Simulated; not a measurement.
**Geometry relaxation, with input and output: Y2C (part 1 of 2)**

- system: Y2C (3 atoms in the cell)
- method: DFT PBE, scalar-relativistic, plane waves, PAW, no spin polarisation

The structure derives from an entry of the Crystallography Open Database.

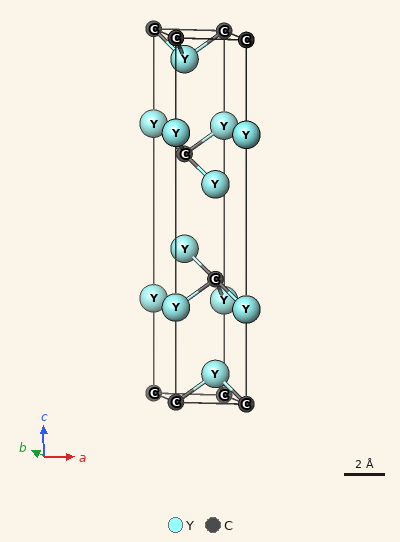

**Figure 1.** The input geometry (ball-and-stick view of the cell 3 times as large as that of the calculation, set on its symmetry axes, seen slightly off an axis).

## The input
```yaml
crystal:
  lattice:
    - [1.8035648405, 1.0412886462, 6.1393630229]
    - [-1.8035648405, 1.0412886462, 6.1393630229]
    - [0.0, -2.0825772924, 6.1393630228]
  atoms:
    - { symbol: "Y", position: [0.2602361063, 0.2602361063, 0.2602361063] }
    - { symbol: "Y", position: [0.7397638937, 0.7397638937, 0.7397638937] }
    - { symbol: C, position: [0.0, 0.0, 0.0] }
basis:
  ecutwfc: 420
kpoints:
  mp_grid: { grid: [15, 15, 15] }
hamiltonian:
  xc: pbe
scf:
  occupations: { method: fermi_dirac, width: 0.15 }
output:
  forces: true
  stress: true
  eigenvalues: true
relax:
  adjacent_minimum: "off"
  f_tol: 0.001
  max_steps: 60
  cell: { stress_tol: 0.01 }
```

Machine: 1 thread of an x86-64 CPU, shared host.

Launched with:
```bash
dft run input.yaml --threads 1 --pin off --max-ram 2560MiB --backend cpu --events-out ev --progress --plain --runs-dir out
```

## What the program printed
```
basis.fft_grid_basis auto: the FFT boxes are laid along the combinations [[1, 0, -1], [0, 1, -1], [0, 0, 1]] of the cell's own vectors, 3.607, 3.607 and 6.483 Å long. The dense box has 25×25×45 points. Along the cell's own vectors, as sized, it would have 45×45×45, 3.24 times as many. Of the 12 symmetry operations that the crystal satisfies within crystal.symmetry.tolerance (time reversal apart; of a slab, those that keep its plane) the dense box along the cell's own vectors carries 12, and the one as laid loses 8 of those. basis.fft_grid_basis: typed keeps the cell's own vectors: state it where this run's energies or levels are differenced outside the engine with another run's, or held beside a run that keeps those vectors.
band count auto-derived: 18 (N_el = 26.0; filled up to band 13; 17 by the electrons, moments and atoms)
Engine: dft, x86_64-unknown-linux-gnu
Pseudopotentials: kind: paw
Pseudopotential: Y, paw, valence charge 11, recommended cutoff 420 eV (normal), Y.paw
Pseudopotential: C, paw, valence charge 4, recommended cutoff 420 eV (normal), C.paw
Functional definition: PBE
  parameter kappa = 0.804
  parameter beta = 0.06672455060314922
  exchange = pbe_x(kappa = kappa, mu = beta*pi^2/3)
  correlation = pbe_c(beta = beta)
Crystal: 3 atoms, lattice volume = 69.180 Å³
Basis set: ecut = 420 eV, 1317 PW (Γ), FFT grids on a1−a3, a2−a3, a3, exchange–correlation on 50×50×90 points (8 copies of the dense FFT grid, shifted against one another)
Bands: 18, of which v1, the nominal top of the filled ones, is band 13 counted from 1 (12 counted from 0)
Symmetry: 12 space group operations
Space group: R-3m (ITA 166), of the structure as read, at distance tolerance 4.1e-5 Å
k-points: 344 of 3375
Non-local potential: Y, projectors of the file, l = 0: 3, l = 1: 2, l = 2: 2, l = 3: 1
Non-local potential: C, projectors of the file, l = 0: 2, l = 1: 2, l = 2: 1
PAW form: soft (Blöchl's): semilocal exchange-correlation on the pseudo side does not see the compensation charge
PAW one-centre angular grid: Y, 590 points (default); XC on 64 Gauss nodes
PAW one-centre angular grid: C, 110 points (default); XC on 64 Gauss nodes
Initial density: superposition of atomic densities (neutral atoms: chi_scale 0, normalization atom), corrected by the library's trained network
Initial wavefunctions: pseudopotential atomic-orbital guess
Functional: x = pbe(κ = 0.804, μ = 0.2195149727645171), c = pbe(β = 0.06672455060314922)
SCF iter   1: F=—  HF=-7949.304629 eV  |F-HF|=—  |Δ(HF+E_count)|=         —  Δρ=2.07e-3  dr2=3.07e-3  ethr=1.77e-3  ⟨swp⟩=4.7  Hψ=26947  notcnv=0
preconditioner: auto → Kerker (q_TF=auto, 2.318 Å⁻¹)  [metal: Δε(μ)=0.004 eV  Ē_g=5.454 eV  σ=0.150 eV  W_gap=0.01  n_scr=16 (ndim 8)  ℏωp=14.1 eV  f_vac=0.000  D(μ)=2.49/eV (n_scr^D=22)]
SCF iter   2: F=—  HF=-7949.303004 eV  |F-HF|=—  |Δ(HF+E_count)|=   1.63e-3  Δρ=1.07e-3  dr2=1.13e-3  ethr=1.18e-5  ⟨swp⟩=2.2  Hψ=12368  notcnv=0
SCF iter   3: F=—  HF=-7949.303162 eV  |F-HF|=—  |Δ(HF+E_count)|=   1.57e-4  Δρ=4.80e-4  dr2=3.21e-4  ethr=4.34e-6  ⟨swp⟩=1.2  Hψ=6277  notcnv=0
SCF iter   4: F=—  HF=-7949.303184 eV  |F-HF|=—  |Δ(HF+E_count)|=   2.28e-5  Δρ=9.34e-5  dr2=1.04e-5  ethr=1.23e-6  ⟨swp⟩=2.2  Hψ=7317  notcnv=0
SCF iter   5: F=—  HF=-7949.303186 eV  |F-HF|=—  |Δ(HF+E_count)|=   2.09e-6  Δρ=2.83e-5  dr2=6.80e-7  ethr=3.99e-8  ⟨swp⟩=2.0  Hψ=7990  notcnv=0
SCF iter   6: F=-7949.303187 eV  HF=-7949.303187 eV  |F-HF|=1.18e-8  |Δ(HF+E_count)|=   9.19e-8  Δρ=7.12e-6  dr2=3.91e-8  ethr=3.85e-10  ⟨swp⟩=5.0  Hψ=26374  notcnv=0
SCF 1 converged in 6 iterations: F = -7949.303187 eV  dr2 = 3.91e-8
  greatest PAW one-centre occupation: 0.993 electrons in one spin orbital (limit 2), on the Y atom at site 1 (counted from 0), in its partial waves of l = 0
relax step   1: F+E_penalty+E_count = -7949.30318657 eV  Δ(F+E_penalty+E_count) = +0.000e0 eV  max|allowed force component| = 6.747e-2 eV/Å  Δτ_max = 0.0000 Å  P = -0.030 GPa  Ω = 69.180 Å³  (6 SCF iters, dr2 threshold 1.00e-7 eV, accepted)
Crystal: 3 atoms, lattice volume = 70.332 Å³
Basis set: ecut = 420 eV, 1365 PW (Γ), FFT grids on a1−a3, a2−a3, a3, exchange–correlation on 50×50×90 points (8 copies of the dense FFT grid, shifted against one another)
Initial density: handed on by an earlier stage of this run
Initial wavefunctions: those handed on with the density
iter 1 solved again at ethr=1.24e-4 eV; its pass at ethr=3.10e-3 eV (dr2=3.23e-2 eV) is discarded
SCF iter   1: F=—  HF=-7949.286118 eV  |F-HF|=—  |Δ(HF+E_count)|=         —  Δρ=3.94e-3  dr2=3.20e-2  ethr=1.24e-4  ⟨swp⟩=1.0  Hψ=38385  notcnv=0
preconditioner: auto → Kerker (q_TF=auto, 2.311 Å⁻¹)  [metal: Δε(μ)=0.003 eV  Ē_g=5.537 eV  σ=0.150 eV  W_gap=0.00  n_scr=16 (ndim 8)  ℏωp=14.0 eV  f_vac=0.000  D(μ)=2.75/eV (n_scr^D=28)]
SCF iter   2: F=—  HF=-7949.282108 eV  |F-HF|=—  |Δ(HF+E_count)|=   4.01e-3  Δρ=1.93e-3  dr2=9.19e-3  ethr=1.23e-4  ⟨swp⟩=1.1  Hψ=6222  notcnv=0
SCF iter   3: F=—  HF=-7949.280389 eV  |F-HF|=—  |Δ(HF+E_count)|=   1.72e-3  Δρ=7.18e-4  dr2=1.70e-3  ethr=3.54e-5  ⟨swp⟩=1.7  Hψ=7081  notcnv=0
SCF iter   4: F=—  HF=-7949.280065 eV  |F-HF|=—  |Δ(HF+E_count)|=   3.24e-4  Δρ=2.24e-4  dr2=4.35e-5  ethr=6.56e-6  ⟨swp⟩=2.0  Hψ=7765  notcnv=0
SCF iter   5: F=—  HF=-7949.280052 eV  |F-HF|=—  |Δ(HF+E_count)|=   1.32e-5  Δρ=4.00e-5  dr2=7.61e-7  ethr=1.67e-7  ⟨swp⟩=2.0  Hψ=7836  notcnv=0
SCF iter   6: F=-7949.280052 eV  HF=-7949.280052 eV  |F-HF|=1.22e-8  |Δ(HF+E_count)|=   2.02e-7  Δρ=6.74e-6  dr2=4.14e-8  ethr=1.15e-9  ⟨swp⟩=5.3  Hψ=27879  notcnv=0
SCF 2 converged in 6 iterations: F = -7949.280052 eV  dr2 = 4.14e-8
relax step   2: F+E_penalty+E_count = -7949.28005214 eV  Δ(F+E_penalty+E_count) = +2.313e-2 eV  max|allowed force component| = 5.416e-1 eV/Å  Δτ_max = 0.0435 Å  P = +0.368 GPa  Ω = 70.332 Å³  energy of the carried Pulay correction = -4.999e-4 eV  (6 SCF iters, dr2 threshold 3.00e-7 eV, rejected (line search))
Crystal: 3 atoms, lattice volume = 69.192 Å³
Basis set: ecut = 420 eV, 1329 PW (Γ), FFT grids on a1−a3, a2−a3, a3, exchange–correlation on 50×50×90 points (8 copies of the dense FFT grid, shifted against one another)
iter 1 solved again at ethr=9.59e-5 eV; its pass at ethr=3.10e-3 eV (dr2=2.49e-2 eV) is discarded
SCF iter   1: F=—  HF=-7949.308394 eV  |F-HF|=—  |Δ(HF+E_count)|=         —  Δρ=3.62e-3  dr2=2.48e-2  ethr=9.59e-5  ⟨swp⟩=1.0  Hψ=38887  notcnv=0
preconditioner: auto → Kerker (q_TF=auto, 2.318 Å⁻¹)  [metal: Δε(μ)=0.006 eV  Ē_g=5.428 eV  σ=0.150 eV  W_gap=0.01  n_scr=16 (ndim 8)  ℏωp=14.1 eV  f_vac=0.000  D(μ)=2.44/eV (n_scr^D=22)]
SCF iter   2: F=—  HF=-7949.305231 eV  |F-HF|=—  |Δ(HF+E_count)|=   3.16e-3  Δρ=1.76e-3  dr2=6.97e-3  ethr=9.52e-5  ⟨swp⟩=1.1  Hψ=6256  notcnv=0
SCF iter   3: F=—  HF=-7949.303925 eV  |F-HF|=—  |Δ(HF+E_count)|=   1.31e-3  Δρ=6.10e-4  dr2=1.36e-3  ethr=2.68e-5  ⟨swp⟩=1.6  Hψ=7013  notcnv=0
SCF iter   4: F=—  HF=-7949.303665 eV  |F-HF|=—  |Δ(HF+E_count)|=   2.61e-4  Δρ=2.21e-4  dr2=4.19e-5  ethr=5.25e-6  ⟨swp⟩=2.1  Hψ=7464  notcnv=0
SCF iter   5: F=—  HF=-7949.303656 eV  |F-HF|=—  |Δ(HF+E_count)|=   8.90e-6  Δρ=3.85e-5  dr2=1.08e-6  ethr=1.61e-7  ⟨swp⟩=2.0  Hψ=8004  notcnv=0
SCF iter   6: F=—  HF=-7949.303657 eV  |F-HF|=—  |Δ(HF+E_count)|=   1.81e-6  Δρ=8.77e-6  dr2=6.31e-8  ethr=4.16e-9  ⟨swp⟩=2.0  Hψ=8445  notcnv=0
SCF iter   7: F=—  HF=-7949.303657 eV  |F-HF|=—  |Δ(HF+E_count)|=  4.10e-10  Δρ=1.44e-6  dr2=1.39e-9  ethr=2.43e-10  ⟨swp⟩=2.0  Hψ=7781  notcnv=0
SCF iter   8: F=—  HF=-7949.303657 eV  |F-HF|=—  |Δ(HF+E_count)|=  9.38e-10  Δρ=3.21e-7  dr2=1.02e-10  ethr=5.34e-12  ⟨swp⟩=2.6  Hψ=9467  notcnv=0
SCF iter   9: F=—  HF=-7949.303657 eV  |F-HF|=—  |Δ(HF+E_count)|=  1.27e-11  Δρ=5.85e-8  dr2=3.12e-12  ethr=1.00e-12  ⟨swp⟩=1.1  Hψ=6354  notcnv=0
SCF iter  10: F=-7949.303657 eV  HF=-7949.303657 eV  |F-HF|=1.82e-12  |Δ(HF+E_count)|=  1.82e-12  Δρ=1.52e-8  dr2=1.77e-13  ethr=1.00e-12  ⟨swp⟩=4.6  Hψ=21300  notcnv=0
SCF 3 converged in 10 iterations: F = -7949.303657 eV  dr2 = 1.77e-13
relax step   3: F+E_penalty+E_count = -7949.30365743 eV  Δ(F+E_penalty+E_count) = -4.709e-4 eV  max|allowed force component| = 6.749e-3 eV/Å  Δτ_max = 0.0028 Å  P = +0.073 GPa  Ω = 69.192 Å³  energy of the carried Pulay correction = -5.680e-6 eV  (10 SCF iters, accepted)
Crystal: 3 atoms, lattice volume = 69.261 Å³
iter 1 solved again at ethr=6.12e-8 eV; its pass at ethr=3.10e-3 eV (dr2=1.59e-5 eV) is discarded
SCF iter   1: F=—  HF=-7949.303649 eV  |F-HF|=—  |Δ(HF+E_count)|=         —  Δρ=9.96e-5  dr2=1.49e-5  ethr=6.12e-8  ⟨swp⟩=2.0  Hψ=36996  notcnv=0
preconditioner: auto → Kerker (q_TF=auto, 2.317 Å⁻¹)  [metal: Δε(μ)=0.005 eV  Ē_g=5.466 eV  σ=0.150 eV  W_gap=0.01  n_scr=16 (ndim 8)  ℏωp=14.1 eV  f_vac=0.000  D(μ)=2.49/eV (n_scr^D=22)]
SCF iter   2: F=—  HF=-7949.303648 eV  |F-HF|=—  |Δ(HF+E_count)|=   5.32e-7  Δρ=2.78e-5  dr2=1.40e-6  ethr=5.74e-8  ⟨swp⟩=2.0  Hψ=7730  notcnv=0
SCF iter   3: F=—  HF=-7949.303648 eV  |F-HF|=—  |Δ(HF+E_count)|=   1.31e-7  Δρ=1.67e-5  dr2=5.31e-7  ethr=5.39e-9  ⟨swp⟩=1.0  Hψ=6192  notcnv=0
SCF iter   4: F=-7949.303648 eV  HF=-7949.303648 eV  |F-HF|=8.41e-9  |Δ(HF+E_count)|=   8.65e-8  Δρ=3.22e-6  dr2=1.23e-8  ethr=1.56e-10  ⟨swp⟩=3.1  Hψ=23340  notcnv=0
SCF 4 converged in 4 iterations: F = -7949.303648 eV  dr2 = 1.23e-8
relax step   4: F+E_penalty+E_count = -7949.30364823 eV  Δ(F+E_penalty+E_count) = +9.200e-6 eV  max|allowed force component| = 1.917e-3 eV/Å  Δτ_max = 0.0004 Å  P = +0.006 GPa  Ω = 69.261 Å³  energy of the carried Pulay correction = -3.564e-5 eV  (4 SCF iters, dr2 threshold 4.06e-8 eV, accepted)
Crystal: 3 atoms, lattice volume = 69.270 Å³
iter 1 solved again at ethr=1.65e-9 eV; its pass at ethr=3.10e-3 eV (dr2=4.29e-7 eV) is discarded
SCF iter   1: F=—  HF=-7949.303646 eV  |F-HF|=—  |Δ(HF+E_count)|=         —  Δρ=2.16e-5  dr2=3.19e-7  ethr=1.65e-9  ⟨swp⟩=3.3  Hψ=41928  notcnv=0
preconditioner: auto → Kerker (q_TF=auto, 2.317 Å⁻¹)  [metal: Δε(μ)=0.005 eV  Ē_g=5.467 eV  σ=0.150 eV  W_gap=0.01  n_scr=16 (ndim 8)  ℏωp=14.1 eV  f_vac=0.000  D(μ)=2.49/eV (n_scr^D=22)]
SCF iter   2: F=—  HF=-7949.303647 eV  |F-HF|=—  |Δ(HF+E_count)|=   1.85e-6  Δρ=1.10e-5  dr2=6.53e-8  ethr=1.23e-9  ⟨swp⟩=2.1  Hψ=7082  notcnv=0
SCF iter   3: F=—  HF=-7949.303647 eV  |F-HF|=—  |Δ(HF+E_count)|=   5.06e-9  Δρ=3.48e-6  dr2=1.09e-8  ethr=2.51e-10  ⟨swp⟩=2.2  Hψ=10559  notcnv=0
SCF iter   4: F=-7949.303647 eV  HF=-7949.303647 eV  |F-HF|=2.31e-10  |Δ(HF+E_count)|=   1.98e-9  Δρ=9.66e-7  dr2=1.08e-9  ethr=1.46e-11  ⟨swp⟩=4.0  Hψ=18800  notcnv=0
SCF 5 converged in 4 iterations: F = -7949.303647 eV  dr2 = 1.08e-9
relax step   5: F+E_penalty+E_count = -7949.30364744 eV  Δ(F+E_penalty+E_count) = +7.902e-7 eV  max|allowed force component| = 1.255e-4 eV/Å  Δτ_max = 0.0002 Å  P = -0.000 GPa  Ω = 69.270 Å³  energy of the carried Pulay correction = -3.956e-5 eV  (4 SCF iters, dr2 threshold 3.78e-9 eV, accepted)
Initial wavefunctions: pseudopotential atomic-orbital guess (no wavefunctions were taken with the density)
iter 1 solved again at ethr=4.96e-7 eV; its pass at ethr=3.10e-3 eV (dr2=1.29e-4 eV) is discarded
```

Cost: a run of the PBE cell relaxation behind this (3 atoms in its input) took 65 s (wall time) on one thread (processor not recorded). The program was a development build.
